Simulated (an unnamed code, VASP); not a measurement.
## Cross-check of SiOs between VASP and the unnamed code

Aim: how closely do two programs agree when they are given the same cell, functional and k mesh? The cell comes out of the VASP series on this material, whose earlier steps may have relaxed, scaled or displaced it; both programs get it as it stands.

Calculated with the unnamed code; plane waves, with VASP 6.6.1 beside it; relaxation of cell and atoms at LDA.

## 1. Set-up

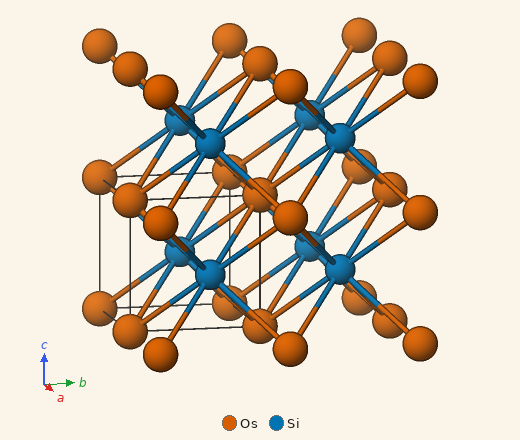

The cell as given, slightly off an axis (osmium orange, silicon blue). 2×2×2 cells are drawn. Some periodic images of atoms are drawn too.

## 2. VASP: relaxation of cell and atoms, LDA

The relaxed volume is the usual yardstick between codes: its relative difference is about their pressure difference at one cell divided by the bulk modulus.

Lines of VASP's logs that name or quote its potential files are left out.

The input, INCAR:

```
SYSTEM = SiOs
PREC = Accurate
ENCUT = 450
EDIFF = 1E-06
NELM = 100
ISMEAR = 0
SIGMA = 0.05
LREAL = .FALSE.
ALGO = Normal
GGA = CA
NBANDS = 12
LASPH = .TRUE.
LORBIT = 11
LWAVE = .FALSE.
LCHARG = .FALSE.
KPAR = 4
IBRION = 2
NSW = 50
ISIF = 3
EDIFFG = -0.006
```

The input, POSCAR:

```
SiOs
1.0
    2.9250222640      0.0000000000      0.0000000000
    0.0000000000      2.9250222640      0.0000000000
    0.0000000000      0.0000000000      2.9250222640
Os Si
1 1
Direct
    0.0000000000      0.0000000000      0.0000000000
    0.5000000000      0.5000000000      0.5000000000
```

The input, KPOINTS:

```
Automatic mesh
0
Gamma
12 12 12
0 0 0
```

The projector-augmented-wave data sets are Os and Si (LDA family, release 64).

Command:

```sh
> mpirun -np 4 vasp_std
```

Numbers of over 12 decimals in the logs are rounded to 6 here.

Output:

```text
[banner, memory and clock lines left out]
running    4 mpi-ranks, on    1 nodes
 distrk:  each k-point on    1 cores,    4 groups
 distr:  one band on    1 cores,    1 groups

 POSCAR found type information on POSCAR OsSi
 POSCAR found :  2 types and       2 ions
 LDA part: xc-table for (Slater(with rela. corr.)+CA(PZ))
 , standard interpolation
 POSCAR, INCAR and KPOINTS ok, starting setup
 FFT: planning ... GRIDC
 FFT: planning ... GRID_SOFT
 FFT: planning ... GRID
 WAVECAR not read
 entering main loop
       N       E                     dE             d eps       ncg     rms          rms(c)
DAV:   1     0.351672484188E+02    0.35167E+02   -0.52286E+03  2176   0.802E+02
DAV:   2    -0.181896580252E+02   -0.53357E+02   -0.48122E+02  2196   0.212E+02
DAV:   3    -0.202989855490E+02   -0.21093E+01   -0.20692E+01  2500   0.344E+01
DAV:   4    -0.203163908500E+02   -0.17405E-01   -0.17395E-01  2312   0.350E+00
DAV:   5    -0.203165447773E+02   -0.15393E-03   -0.15392E-03  2480   0.317E-01    0.283E+01
DAV:   6    -0.195602428476E+02    0.75630E+00   -0.26332E+00  2748   0.122E+01    0.967E+00
DAV:   7    -0.194614549024E+02    0.98788E-01   -0.17790E-01  2232   0.304E+00    0.614E+00
DAV:   8    -0.194348073562E+02    0.26648E-01   -0.37278E-02  2308   0.133E+00    0.433E-01
DAV:   9    -0.194345317328E+02    0.27562E-03   -0.18227E-03  2136   0.256E-01    0.262E-01
DAV:  10    -0.194344872170E+02    0.44516E-04   -0.12742E-04  2384   0.100E-01    0.269E-02
DAV:  11    -0.194344826098E+02    0.46072E-05   -0.44181E-06  2236   0.175E-02    0.126E-02
DAV:  12    -0.194344824306E+02    0.17921E-06   -0.10480E-07  1280   0.229E-03
   1 F= -.19434482E+02 E0= -.19434308E+02  d E =-.194345E+02
 curvature:   0.00 expect dE= 0.000E+00 dE for cont linesearch  0.000E+00
 trial: gam= 0.00000 g(F)=  0.000E+00 g(S)=  0.257E-05 ort = 0.000E+00 (trialstep = 0.100E+01)
 search vector abs. value=  0.257E-05
 reached required accuracy - stopping structural energy minimisation
```

Hardware: 4 MPI ranks of AMD EPYC 7R13 (Zen 3), shared host.

From OUTCAR (step 2):

```text
ion  position               nearest neighbor table
   1  0.000  0.000  0.000-   2 2.53   2 2.53   2 2.53   2 2.53   2 2.53   2 2.53   2 2.53   2 2.53

  LATTYP: Found a simple cubic cell.
 ALAT       =     2.9250222640

 Subroutine GETGRP returns: Found 48 space group operations
 (whereof 48 operations were pure point group operations)

The static configuration has the point symmetry O_h .

 Found     84 irreducible k-points:

   k-points           NKPTS =     84   k-points in BZ     NKDIM =     84   number of bands    NBANDS=     12

   dimension x,y,z NGX =    20 NGY =   20 NGZ =   20
   dimension x,y,z NGXF=    40 NGYF=   40 NGZF=   40

   ENCUT  =  450.0 eV  33.07 Ry    5.75 a.u.   5.06  5.06  5.06*2*pi/ulx,y,z

   NELECT =      12.0000    total number of electrons

 k-points in reciprocal lattice and weights: Automatic mesh
   0.00000000  0.00000000  0.00000000       0.001
   0.08333333  0.00000000  0.00000000       0.003
   0.16666667  0.00000000  0.00000000       0.003
   0.25000000  0.00000000  0.00000000       0.003
   0.33333333  0.00000000  0.00000000       0.003
   0.41666667  0.00000000  0.00000000       0.003
   0.50000000  0.00000000  0.00000000       0.002
   0.08333333  0.08333333  0.00000000       0.007
   0.16666667  0.08333333  0.00000000       0.014
[...]
0.50000000  0.50000000  0.41666667       0.003
   0.50000000  0.50000000  0.50000000       0.001

 average (electrostatic) potential at core
       1 -41.0712       2 -80.1794

 E-fermi :  11.4569

 k-point     1 :       0.0000    0.0000    0.0000
  band No.  band energies     occupation
    ...
      2       5.7602      2.00000
      3       5.7602      2.00000
      4      10.9076      2.00000
      5      10.9076      2.00000
      6      10.9076      2.00000
      7      13.7436      0.00000
      8      13.7436      0.00000
      9      13.7436      0.00000
     10      20.9914      0.00000
     11      21.5252      0.00000
    ...

 k-point     2 :       0.0833    0.0000    0.0000
  band No.  band energies     occupation
    ...
      2       5.7813      2.00000
      3       5.8209      2.00000
      4      10.4996      2.00000
      5      10.4996      2.00000
      6      10.9360      2.00000
      7      13.2443      0.00000
      8      14.2424      0.00000
      9      14.2424      0.00000
     10      21.0610      0.00000
     11      21.2504      0.00000
    ...

 k-point     3 :       0.1667    0.0000    0.0000
  band No.  band energies     occupation
    ...
      2       5.7297      2.00000
      3       5.9937      2.00000
      4       9.7224      2.00000
      5       9.7224      2.00000
      6      11.0151      2.00000
      7      12.3550      0.00000
      8      15.2993      0.00000
      9      15.2993      0.00000
     10      19.9764      0.00000
     11      21.4175      0.00000
    ...

  Total       -0.0059597     -0.0059597     -0.0059597      0.0000000      0.0000000     -0.0000000
  in kB       -0.3815481     -0.3815481     -0.3815481      0.0000000      0.0000000     -0.0000000
  external PRESSURE =      -0.3815481 kB  Pullay stress =       0.0000000 kB

  energy-cutoff  :      450.00
  volume of cell :       25.03
      direct lattice vectors                 reciprocal lattice vectors
     2.925022264  0.000000000  0.000000000     0.341877740  0.000000000  0.000000000
     0.000000000  2.925022264  0.000000000     0.000000000  0.341877740  0.000000000
     0.000000000  0.000000000  2.925022264     0.000000000  0.000000000  0.341877740

 POSITION                                       TOTAL-FORCE (eV/Angst)
 -----------------------------------------------------------------------------------
      0.00000      0.00000      0.00000         0.000000      0.000000      0.000000
      1.46251      1.46251      1.46251         0.000000      0.000000      0.000000
 -----------------------------------------------------------------------------------
    total drift:                                0.000000      0.000000     -0.000000

  FREE ENERGIE OF THE ION-ELECTRON SYSTEM (eV)
  ---------------------------------------------------
  free  energy   TOTEN  =       -19.4344824306 eV

  energy  without entropy=      -19.4341329126  energy(sigma->0) =      -19.43430767

 reached required accuracy - stopping structural energy minimisation

 total charge
# of ion       s       p       d       tot
------------------------------------------
    1        0.594   0.725   6.558   7.877
    2        0.723   0.876   0.000   1.599
--------------------------------------------------
tot          1.317   1.602   6.558   9.477

[... 3 further parts left out ...]
```

## 3. The unnamed code: relaxation of cell and atoms, LDA

The unnamed code runs on its default PAW (the set named soft_2) files.

The same cell, functional (in two slightly different forms), mesh and smearing now go to the unnamed code, which takes its cutoff from its data sets.

The input, input.yaml:

```yaml
crystal:
  lattice:
    - [2.925022264, 0.0, 0.0]
    - [0.0, 2.925022264, 0.0]
    - [0.0, 0.0, 2.925022264]
  atoms:
    - { symbol: Os, position: [0.0, 0.0, 0.0] }
    - { symbol: Si, position: [0.5, 0.5, 0.5] }
hamiltonian:
  xc: lda
  pseudopotentials: { kind: paw }
kpoints:
  mp_grid: { grid: [12, 12, 12] }
scf:
  occupations: { method: gaussian, width: 0.05 }
relax:
  f_tol: 0.01
  max_steps: 60
  cell: { stress_tol: 0.05 }
output:
  forces: true
  stress: true
```

Command:

```sh
> dft run input.yaml --threads 4 --pin off --max-ram 9216MiB --backend cpu --events-out ev --progress --plain --runs-dir out
```

Output:

```text
Engine: dft, aarch64-unknown-linux-gnu
Pseudopotentials: kind: paw
Pseudopotential: Os, paw, valence charge 16, recommended cutoff 420 eV (normal), Os.paw
Pseudopotential: Si, paw, valence charge 4, recommended cutoff 420 eV (normal), Si.paw
Functional definition: SPW92
  exchange = slater_x
  correlation = pw_c
Crystal: 2 atoms, lattice volume = 25.026 Å³
Basis set: ecut = 420 eV, 461 PW (Γ)
Bands: 14, of which v1, the nominal top of the filled ones, is band 10 counted from 1 (9 counted from 0)
Symmetry: 48 space group operations
Space group: Pm-3m (ITA 221), of the structure as read, at distance tolerance 2.9e-5 Å
k-points: 84 of 1728
Non-local potential: Os, projectors of the file, l = 0: 3, l = 1: 2, l = 2: 2, l = 3: 1
Non-local potential: Si, projectors of the file, l = 0: 2, l = 1: 2, l = 2: 2
PAW form: soft (Blöchl's): semilocal exchange-correlation on the pseudo side does not see the compensation charge
PAW frozen core: Os, regenerated for the run's functional, and the local potential with it (the file was generated under x = pbe(κ = 0.804, μ = 0.219515), c = pbe(β = 0.066725))
PAW frozen core: Si, regenerated for the run's functional, and the local potential with it (the file was generated under x = pbe(κ = 0.804, μ = 0.219515), c = pbe(β = 0.066725))
PAW one-centre angular grid: Os, 590 points (default); XC on 64 Gauss nodes
PAW one-centre angular grid: Si, 110 points (default); XC on 64 Gauss nodes
Initial density: superposition of atomic densities (neutral atoms: chi_scale 0, normalization atom), corrected by the library's trained network
Initial wavefunctions: pseudopotential atomic-orbital guess
Functional: x = slater, c = lda
SCF iter   1: F=—  HF=-11727.938765 eV  |F-HF|=—  |Δ(HF+E_count)|=         —  Δρ=8.57e-3  dr2=2.46e-2  ethr=1.77e-3  ⟨swp⟩=5.1  Hψ=6257  notcnv=0
preconditioner: auto → none  [metal: Δε(μ)=0.044 eV  Ē_g=9.491 eV  σ=0.050 eV  W_gap=0.46  n_scr=6 (ndim 8)  ℏωp=25.7 eV  f_vac=0.000  D(μ)=0.54/eV (n_scr^D=0)  sad-step TF]
SCF iter   2: F=—  HF=-11727.935644 eV  |F-HF|=—  |Δ(HF+E_count)|=   3.12e-3  Δρ=5.84e-3  dr2=1.30e-2  ethr=1.23e-4  ⟨swp⟩=1.0  Hψ=1848  notcnv=0
SCF iter   3: F=—  HF=-11727.932130 eV  |F-HF|=—  |Δ(HF+E_count)|=   3.51e-3  Δρ=6.65e-4  dr2=2.45e-5  ethr=6.51e-5  ⟨swp⟩=2.1  Hψ=1944  notcnv=0
SCF iter   4: F=—  HF=-11727.932118 eV  |F-HF|=—  |Δ(HF+E_count)|=   1.14e-5  Δρ=9.68e-5  dr2=3.05e-6  ethr=1.22e-7  ⟨swp⟩=2.5  Hψ=1909  notcnv=0
iter 5 did not close the SCF: its close was put off for the readings that it lacked (scf_convergence_deferred on its scf_iter line)
SCF iter   5: F=-11727.932118 eV  HF=-11727.932118 eV  |F-HF|=4.18e-9  |Δ(HF+E_count)|=   7.79e-7  Δρ=1.01e-5  dr2=1.26e-8  ethr=1.53e-8  ⟨swp⟩=2.5  Hψ=1730  notcnv=0
SCF iter   6: F=-11727.932118 eV  HF=-11727.932118 eV  |F-HF|=6.00e-11  |Δ(HF+E_count)|=   1.68e-9  Δρ=1.86e-6  dr2=3.07e-10  ethr=6.28e-11  ⟨swp⟩=1.5  Hψ=3765  notcnv=0
SCF 1 converged in 6 iterations: F = -11727.932118 eV  dr2 = 3.07e-10
  greatest PAW one-centre occupation: 1.000 electrons in one spin orbital (limit 2), on the Os atom at site 0 (counted from 0), in its partial waves of l = 0
relax step   1: F+E_penalty+E_count = -11727.93211750 eV  Δ(F+E_penalty+E_count) = +0.000e0 eV  max|allowed force component| = 5.588e-31 eV/Å  Δτ_max = 0.0000 Å  P = -1.707 GPa  Ω = 25.026 Å³  (6 SCF iters, dr2 threshold 1.00e-7 eV, accepted)
[...]
relax step   2: F+E_penalty+E_count = -11727.93279620 eV  Δ(F+E_penalty+E_count) = -6.787e-4 eV  max|allowed force component| = 4.109e-32 eV/Å  Δτ_max = 0.0000 Å  P = +0.694 GPa  Ω = 24.837 Å³  energy of the carried Pulay correction = +7.050e-5 eV  (6 SCF iters, dr2 threshold 2.00e-7 eV, accepted)
[...]
relax step   3: F+E_penalty+E_count = -11727.93289223 eV  Δ(F+E_penalty+E_count) = -9.603e-5 eV  max|allowed force component| = 3.616e-31 eV/Å  Δτ_max = 0.0000 Å  P = -0.006 GPa  Ω = 24.891 Å³  energy of the carried Pulay correction = +5.019e-5 eV  (6 SCF iters, dr2 threshold 2.00e-7 eV, accepted)
[...]
relax step   4: F+E_penalty+E_count = -11727.93284355 eV  Δ(F+E_penalty+E_count) = +4.868e-5 eV  max|allowed force component| = 4.355e-31 eV/Å  Δτ_max = 0.0000 Å  P = -0.007 GPa  Ω = 24.891 Å³  stress off target by 6.89e-3 GPa  SCF on the basis re-selected at this cell (its energy is not comparable with the rows above)  (7 SCF iters)
basis re-selected at this cell: Δ(F+E_penalty+E_count) = +4.868e-5 eV, ΔP = -0.000 GPa vs the last step (what re-selecting the basis moved, of the pressure what is left beyond the Pulay correction that the steps carried, after the strain that the cell walked since its last selection, with what the two solves' SCF thresholds leave and, on support functions, any second-order correction that the steps lacked; it is no m [...]
SCF converged after 7 iterations
Free energy (F): -11727.932844 eV
Harris-Foulkes:  -11727.932844 eV  (|F-HF|=3.64e-12)
Internal energy: -11727.932458 eV  (E = F + TS)
E sigma→0 (E₀):  -11727.932651 eV
Entropy (-TS):   -0.000385 eV (-0.193 meV/atom)
Fermi energy:    20.901314 eV
--- Per-component energies (eV) ---
  E_band       = -88.305122
  E_kinetic    = 614.262343
  E_local      = -1139.998762  (includes V_loc(G=0)·N_el)
  E_nonlocal   = 30.438385
  E_hartree    = 481.671477
  E_xc         = -324.159495
  E_vxc        = -336.640301  (∫ρ·V_xc dr)
  E_paw        = -9234.432574  (= ΣΔE_a)
  E_vpaw       = -219.709657  (= ΣTr[D̂ρ^β])
  E_aug_tail   = -0.000084  (compensation charges beyond the density's cutoff)
  E_ewald      = -2156.160812
  E_core_change = 0.447065  (= ΣΔE_core)
  E_smearing   = -0.000385  (= −TS)
  E_closure    = -0.000000  (closes the sum)
  Σ components = -11727.932844   (vs F -11727.932844, Δ=0.00e0)
--- Forces (eV/Å), atoms counted from 1 ---
  atom   1  Os    -0.00000000    -0.00000000     0.00000000
  atom   2  Si     0.00000000    -0.00000000    -0.00000000
  max |Σ_I F_I| component: 3.45e-31 eV/Å
--- Stress (GPa, compression-positive) ---
       -0.006889      -0.000000       0.000000
       -0.000000      -0.006889      -0.000000
        0.000000      -0.000000      -0.006889
  P = ⅓ Tr σ = -0.0069 GPa (-0.069 kbar)
--- Relaxed structure (3 steps of the walk, 3 accepted, 1 SCFs on fresh bases) ---
  F+E_penalty+E_count = -11727.93284355 eV   max|allowed force component| = 4.355e-31 eV/Å   (the final SCF, on the basis selected at the relaxed cell)
  cell:  # Å, volume = 24.8910 Å³
    - [2.919760, 0, 0]
    - [0, 2.919760, 0.0]
    - [0, 0.0, 2.919760]
  atoms:
    - { symbol: Os, position: [0, 0, 0] }
    - { symbol: Si, position: [0.500000, 0.500000, 0.500000] }
```

Elapsed: 1.4 s, on 4 threads of Arm Neoverse V2, shared host; peak memory 0.32 GiB.

## 4. Side by side

Known differences besides the PAW data sets themselves: the two LDA forms differ slightly; both relaxations stop at a tolerance, which leaves soft axes loose, and VASP keeps its plane-wave basis; the data sets hold 20 valence electrons in the unnamed code (default PAW (the set named soft_2) files) and 12 in VASP; the cutoff is 420 eV in the unnamed code and 450 eV in VASP; the unnamed code makes its cores anew for this functional, VASP keeps those of its LDA data sets; the unnamed code adds a Pulay correction to the stress that steers its cell, VASP none. Total energies have different zeros and are not compared.

The two programs side by side:

```
                                         quantity  unnamed  VASP  difference
                                      volume (Å³)   24.89  25.03     -0.54 %
edge a after relaxation, in the typed setting (Å)   2.920  2.925     -0.18 %
```

The walks stopped with -0.01 GPa left in the unnamed code and -0.04 GPa in VASP; each walk ends within a tolerance, so the volume difference is uncertain by about these residues over the bulk modulus, most in soft cells.

## 5. Results

```
difference in volume (relaxation of cell and atoms, LDA) : -0.54 %
```

The difference in volume is -0.54 % (relaxation of cell and atoms, LDA), within the 1.2 % picked in this series as the mark of a large difference, as far as the stopping tolerances let one tell. Differences of this kind measure data sets and numerical settings, not the functional's error against experiment.

[Lines on the potential files, build, host, timing and source positions are cut from VASP's logs without a mark.]

[Logs are printed without paths, hosts, clocks, repeated set-up lines and the standing remarks that a program may print on its own settings, such as how far it seeks lower states.]

[Hosts, paths, dates, database ids (printed as entryN), source tags and the programs' standing remarks are cut or masked in the printed files.]
